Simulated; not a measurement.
# AlH4 (doublet): inputs that go wrong at distance Al1–H5 = 1.728 Å

1 input is run for AlH4 (doublet) as typed; the log has to tell whether the result can be used and what must change.

Program: an electronic-structure code, Gaussian basis. Level of theory: the settings change from run to run. These are calculated values, not measurements.

### Step 1. What is computed

The geometry derives from a PBE0/def2-TZVP stationary point (not a proven minimum). One bond is set to the value named and the two fragments are kept rigid.

5 atoms, charge 0, spin multiplicity 2.

Atoms are counted from 1 here; the program's logs count them from 0.

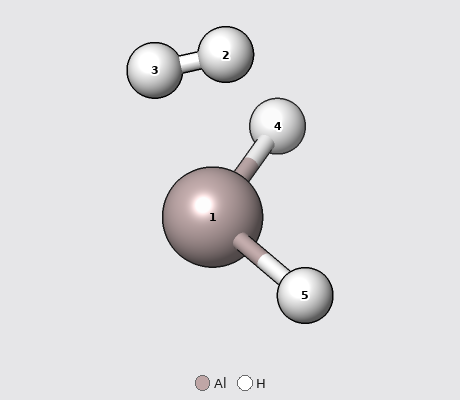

The geometry (aluminium light grey, hydrogen white); atoms are numbered from 1 in the order of the file.

### Step 2. Input 1

File in.yaml:

```yaml
crystal:
  periodic: [false, false, false]
  atoms:
    - {symbol: Al, position_ang: [-0.062019, 0.003873, -0.132589]}
    - {symbol: H, position_ang: [0.446570, 0.005528, 1.985951]}
    - {symbol: H, position_ang: [-0.319218, -0.005180, 1.956568]}
    - {symbol: H, position_ang: [0.731149, 1.387036, -0.188618]}
    - {symbol: H, position_ang: [0.801697, -1.491048, -0.204636]}
basis:
  gaussian: {orbitals: 6-31G}
magnetization: {spin_polarized: false, initial_magnetization: 1}
correlation: {method: sc_nevpt2, electrons: outside_noble_gas, active_space: {window: {electrons: 3, orbitals: 2}}}
scf: {lower_state_search: off}
output: {forces: true}
```

Run with:

```sh
$ dft run in.yaml --threads 1 --pin off --events-out ev --progress --plain --max-ram 2393MiB
```

What it wrote:

```text
Functional definition: HF
  name "HF"
  cite "Fock, Z. Phys. 61, 126 (1930) doi:10.1007/BF01340294"
  parent pbe
  exchange = exact_x
  correlation = 0
these checks for a lower state are left out or cut short: stability, starts, cluster_reference, orbital_swaps, neighbouring_geometries, increment
266 factors; integrals over basis functions are off by at most 1.1e-3 eV
mean field evaluation 1: about -6641.7231 eV, gradient 8.6e0 eV
mean field evaluation 2: about -6641.7248 eV, gradient 8.6e0 eV
mean field evaluation 4: about -6642.4008 eV, gradient 2.9e-1 eV
mean field evaluation 8: about -6642.4024 eV, gradient 1.7e-3 eV
mean field -6642.40242363 eV, -244.1037866862 hartree, gradient 2.0e-6 eV, S^2 0.750000; 0 other end points of the search recorded, 0 dependent functions left out
reference -6642.40242363 eV, -244.1037866862 hartree; 9, 8 occupied and 12, 13 virtual orbitals, 266 factors
state -6642.40242363 eV, -244.1037866862 hartree
state -6642.40242363 eV, -244.1037866862 hartree; corrected -6643.72522507 eV, -244.1523987428 hartree
WARN: 1 active orbitals are nearly empty or full. The corrections depend on them more than the energy does, and are more stable in an active space without them
the calculation of the forces begins
Error: an active orbital is full or empty, and SC-NEVPT2 has no forces then: leave it out of the active space
```

Wall time 0.12 s (1 thread of Arm Neoverse V2, shared host).

Diagnosis: The run stopped with an error. It says: «an active orbital is full or empty, and SC-NEVPT2 has no forces then: leave it out of the active space». Cure: drop the forces, or choose an active space whose orbitals are all partly filled.

### Step 3. Summary

```csv
input,level,ended,cause,time
1,"NEVPT2(3,2)/6-31G",stopped by an error,"an active orbital is full or empty, and SC-NEVPT2 has no forces then: leave it out of the active space",0.12 s
```

1 stopped by an error.
